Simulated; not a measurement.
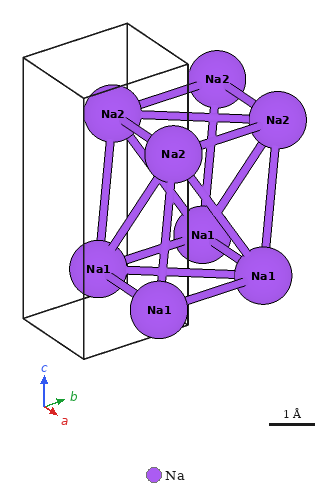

The structure as given in the input (ball-and-stick view of the cell of the calculation, set on other vectors, repeated 2 × 2 × 1, seen slightly off an axis; atoms are numbered from 1 in the order of the input). Near neighbours in the crystal (not all of them lie inside the picture): Na has 12 Na at 3.71 to 3.72 Å.

Single-point calculation, with input and output: Na

Na (P6₃/mmc, 2 atoms in the cell), computed with DFT, PBEsol, plane waves, PAW, no spin polarisation.

The structure derives from an entry of the Crystallography Open Database. Figures and captions count atoms from 1; the log counts them from 0 in places.

Input file:
```yaml
crystal:
  lattice:
    - [3.7241712022, 0.0, 0.0]
    - [-1.8620856011, 6.8454848088, 0.0]
    - [1.8620856011, 1.5195546624, 2.844827233]
  atoms:
    - { symbol: Na, position: [0.0833333333, 0.75, 0.5833333333] }
    - { symbol: Na, position: [0.9166666667, 0.25, 0.4166666667] }
basis:
  ecutwfc: 420
  xc_grid: 3
kpoints:
  mp_grid: { grid: [10, 5, 12] }
hamiltonian:
  xc: pbesol
scf:
  occupations: { method: gaussian, width: 0.1 }
  algorithm: direct_min
output:
  forces: true
  eigenvalues: true
  stress: true
```

Hardware: 1 thread of Intel Xeon @ 2.90GHz (Ice Lake), 64 GiB of memory available, shared host.

Launched with:
```bash
dft run input.yaml --threads 1 --pin off --max-ram 2560MiB --backend cpu --events-out ev --progress --plain --runs-dir out
```

Output:
```
Warning: crystal.symmetry: narrowed to the stabiliser of the k-point mesh — unitary ops 24 → 2; excluded 22 operations that carry a point of the 10×5×12 mesh (shift [0, 0, 0]) off the mesh (the run samples exactly the mesh kpoints.mp_grid names, as under crystal.symmetry.detect: false, and its converged state has the mesh's symmetry, not the crystal's; ε∞, the Born charges and the force constants of a linear response (`dielectric:` by the response, `phonons.method: dfpt`) are averaged over those of the crystal's operations that the state keeps within a tolerance, where `mesh_tensors`, `unaveraged_element` or `gamma_mean_max_change_ev_ang2` stands beside them; a row that `dielectric.field_direction` solves alone is averaged likewise, with nothing beside; a Γ-centred mesh of equal divisions is mapped onto itself by every operation and keeps the whole group, as does a half-shifted one under kpoints.further_shifts: images)
Engine: dft, x86_64-unknown-linux-gnu
Pseudopotentials: kind: paw
Pseudopotential: Na, paw, valence charge 9, recommended cutoff 420 eV (normal), Na.paw
Functional definition: PBEsol
  exchange = pbesol_x
  correlation = pbesol_c
Crystal: 2 atoms, lattice volume = 72.525 Å³
Basis set: ecut = 420 eV, 1389 PW (Γ), exchange–correlation on 75×144×75 points (27 copies of the dense FFT grid, shifted against one another)
Bands: 13, of which v1, the nominal top of the filled ones, is band 9 counted from 1 (8 counted from 0)
Symmetry: 2 space group operations
k-points: 302 of 600
Non-local potential: Na, projectors of the file, l = 0: 3, l = 1: 2, l = 2: 1
PAW form: soft (Blöchl's): semilocal exchange-correlation on the pseudo side does not see the compensation charge
PAW frozen core: Na, regenerated for the run's functional, and the local potential with it (the file was generated under x = pbe(κ = 0.804, μ = 0.2195149727645171), c = pbe(β = 0.06672455060314922))
PAW one-centre angular grid: Na, 110 points (default); XC on 64 Gauss nodes
Initial density: superposition of atomic densities (neutral atoms: chi_scale 0, normalization atom), corrected by the library's trained network
Initial wavefunctions: pseudopotential atomic-orbital guess
Functional: x = pbesol(κ = 0.804, μ = 0.12345679012345678), c = pbesol(β = 0.046)
SCF iter   1: F=—  HF=-2951.742156 eV  |F-HF|=—  |Δ(HF+E_count)|=         —  Δρ=1.83e-3  dr2=1.07e-3  ethr=1.77e-3  ⟨swp⟩=12.1  Hψ=20244  notcnv=1
preconditioner: auto → Kerker (q_TF=auto, 2.163 Å⁻¹)  [metal: Δε(μ)=0.012 eV  Ē_g=4.880 eV  σ=0.100 eV  W_gap=0.07  n_scr=10 (ndim 8)  ℏωp=6.2 eV  f_vac=0.000  D(μ)=0.96/eV (n_scr^D=2)]
SCF iter   2: F=—  HF=-2951.741967 eV  |F-HF|=—  |Δ(HF+E_count)|=   1.90e-4  Δρ=1.21e-3  dr2=4.36e-4  ethr=5.93e-6  ⟨swp⟩=3.4  Hψ=9861  notcnv=0
iter 3 solved again at ethr=3.54e-8 eV; its pass at ethr=2.42e-6 eV (dr2=6.37e-6 eV) is discarded
SCF iter   3: F=—  HF=-2951.741604 eV  |F-HF|=—  |Δ(HF+E_count)|=   3.63e-4  Δρ=1.15e-4  dr2=4.64e-6  ethr=3.54e-8  ⟨swp⟩=3.0  Hψ=15588  notcnv=0
eigensolver tolerance schedule: the retry pair's looser diagonalisation over-reported the residual by 0.37 of it (diagonalisation noise at 0.38 of the residual, at the tolerance the schedule requests for it); recorded, not acted on — ethr = c·dr2/N_el stays at c = 1.0e-1
SCF iter   4: F=-2951.741600 eV  HF=-2951.741600 eV  |F-HF|=8.35e-9  |Δ(HF+E_count)|=   3.64e-6  Δρ=4.27e-6  dr2=5.44e-9  ethr=2.58e-8  ⟨swp⟩=2.0  Hψ=6677  notcnv=0
the search or the solves at the SCF's close seem to have found levels that the self-consistency loop had missed (the run counts 2). By its estimate they hold under 1e-12 electrons; where the run keeps them, the occupations were computed again with them
SCF 1 converged in 4 iterations: F = -2951.741600 eV  dr2 = 5.44e-9
  Residual-converged pass: ⟨swp⟩=3.1  Hψ=9406  notcnv=0  max |occ|·‖R‖ = 6.4e-6 eV (tolerance 6.7e-6 eV)  dr2=4.78e-9  dr2_onsite=3.58e-9  max |Δocc| = 4.3e-9
  greatest PAW one-centre occupation: 0.999 electrons in one spin orbital (limit 2), on the Na atom at site 1 (counted from 0), in its partial waves of l = 0
SCF converged after 4 iterations
Stability not checked: this state was not tested for a lower state beside it, because a direct minimisation reached the state, and no test of it is asked (direct_minimisation; see scf.lower_state_search)
Free energy (F): -2951.741600 eV
Harris-Foulkes:  -2951.741600 eV  (|F-HF|=8.35e-9)
Internal energy: -2951.736816 eV  (E = F + TS)
E sigma→0 (E₀):  -2951.739208 eV
Entropy (-TS):   -0.004785 eV (-2.392 meV/atom)
Fermi energy:    1.781297 eV
--- Per-component energies (eV) ---
  E_band       = -478.237221
  E_kinetic    = 240.420378
  E_local      = -2873.186329  (includes V_loc(G=0)·N_el)
  E_nonlocal   = 231.749225
  E_hartree    = 1049.146260
  E_xc         = -75.337920
  E_vxc        = -97.379134  (∫ρ·V_xc dr)
  E_paw        = -506.902608  (= ΣΔE_a)
  E_vpaw       = -78.129527  (= ΣTr[D̂ρ^β])
  E_aug_tail   = -0.000041  (compensation charges beyond the density's cutoff)
  E_ewald      = -1017.735168
  E_core_change = 0.109388  (= ΣΔE_core)
  E_smearing   = -0.004785  (= −TS)
  E_closure    = -0.000000  (closes the sum)
  Σ components = -2951.741600   (vs F -2951.741600, Δ=0.00e0)
--- Forces (eV/Å), atoms counted from 1 ---
  atom   1  Na     0.00000376     0.00000586     0.00003065
  atom   2  Na    -0.00000376    -0.00000586    -0.00003065
  max |Σ_I F_I| component: 0.00e0 eV/Å
--- Stress (GPa, compression-positive) ---
        0.059955       0.022996       0.016314
        0.022996       0.011635      -0.020188
        0.016314      -0.020188      -0.000026
  P = ⅓ Tr σ = 0.0239 GPa (0.239 kbar)
--- Band table (eV; the first three rows and the last of 302) ---
  k-point 0: bands = ["-50.8916", "-50.8895", "-22.9973", "-22.9637", "-22.9636", "-22.9582", "-22.9582", "-22.9581", "-1.5095", "2.3881", "2.8454", "11.8420", "11.8421"]
  k-point 1: bands = ["-50.8915", "-50.8895", "-22.9959", "-22.9655", "-22.9641", "-22.9606", "-22.9588", "-22.9585", "-1.3764", "2.0331", "3.4424", "10.1923", "11.1232"]
  k-point 2: bands = ["-50.8910", "-50.8894", "-22.9921", "-22.9701", "-22.9671", "-22.9654", "-22.9605", "-22.9597", "-0.9790", "1.7549", "4.4383", "8.3848", "10.3539"]
  k-point 301: bands = ["-50.8896", "-50.8889", "-22.9913", "-22.9853", "-22.9802", "-22.9732", "-22.9675", "-22.9644", "1.6085", "2.7685", "5.2357", "5.9035", "6.3509"]
```

Key numbers:

| quantity | value |
| --- | --- |
| outcome | converged |
| space group (tolerance 0.01 Å) | P6₃/mmc (194) |
| electrons treated | 18 |
| free energy | −2951.7416 eV |
| Fermi energy | 1.781 eV |
| gap on the k-point mesh | none (metallic) |
| pressure | 0.02 GPa |
| largest force (length of the vector) | under 0.001 eV/Å |
| wall time | 18 s |
| peak memory | 0.81 GiB |

Notes:

Settings chosen away from the usual ones: scf.algorithm set to direct_min; basis.xc_grid set to 3. The program warns: the k-point mesh lowers the symmetry that the run can use.
